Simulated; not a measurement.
BN

Input file:

```
crystal:
  lattice:
    - [1.0919585988, 0.7566218581, 2.9290389654]
    - [-1.3905019502, 0.7566218581, 3.0533229334]
    - [-0.1492716757, -1.3932520413, 2.9623407542]
  atoms:
    - { symbol: B, position: [3.84556e-05, 3.84556e-05, 3.84556e-05] }
    - { symbol: "N", position: [0.3323945444, 0.3323945444, 0.3323945444] }
basis:
  ecutwfc: 520.0
kpoints:
  mp_grid: { grid: [12, 12, 12] }
hamiltonian:
  xc: lda
  dispersion: d3bj
scf:
  occupations: { method: gaussian, width: 0.05 }
output:
  forces: true
  stress: true
  eigenvalues: true
  write_density: true
  write_potential: true
  elf: true
  volumetric_format: npy
```

Command:

```sh
dft run input.yaml --threads 1 --pin off --max-ram 2048MiB --backend cpu --events-out ev --progress --plain --runs-dir out
```

Below, planes, directions and counts refer to the conventional cell (a = 2.48 Å, b = 2.48 Å, c = 3.22 Å, α = 86.14°, β = 68.82°, γ = 60.06°).

Space group P1; a structure from a database of computed crystals, not necessarily the ambient phase; changed on purpose from its base cell (engineering shear strain xz -0.0733, engineering shear strain yz +0.0733).

Level of theory: DFT LDA+D3(BJ), scalar-relativistic, plane waves, PAW.

Core electrons are frozen (PAW), and the valence fields are smoothed inside the atomic spheres.

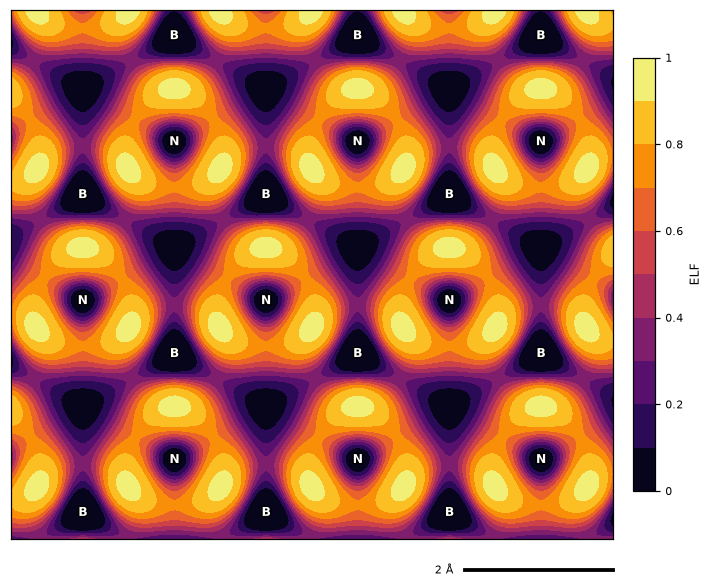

Figure 1. ELF on the (001) plane of the conventional cell.

Question: Interpret the plot.

Answer:
- Atoms in the plane: B and N.
- B–N (1.44 Å): the ELF peaks at about 0.95 between the atoms, as expected for a shared but strongly polarised pair.

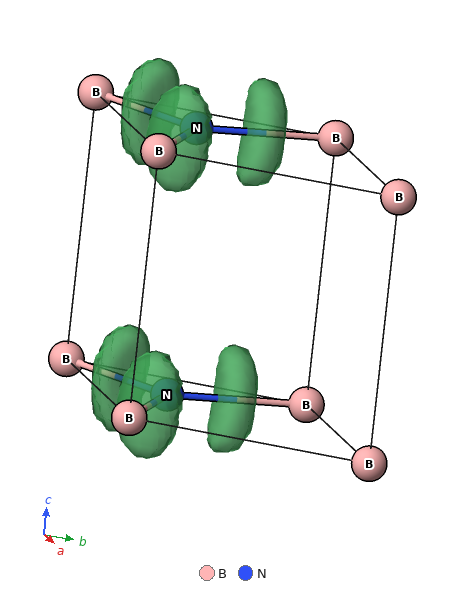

Figure 2. Isosurface of the ELF at 0.85 (green), seen slightly off an axis. Core shells and regions of very low density are left out. Sticks mark near contacts.

Question: What do the ELF domains correspond to?

Answer: The ELF exceeds this value in three regions between bonded B–N atoms (shared pairs), counted in one cell of 2 atoms. Any copies at cell faces, edges or corners count once. Along the contacts the grid gives the following. B–N (1.43 Å): the ELF peaks at about 0.95 between the atoms: a shared but strongly polarised pair.

Question: Metal or insulator at this level of theory?

Answer: It is gapped, with a Kohn–Sham gap of 3.0 eV on the k-point mesh, an upper bound to the gap of this method.

The LDA+D3(BJ) single point behind this (2 atoms in its input) took 23 s of wall time on one thread of AMD EPYC 7R43 (Zen 3), with a peak memory of 0.55 GiB. The host was shared, so the time is rough. The program was a development build.
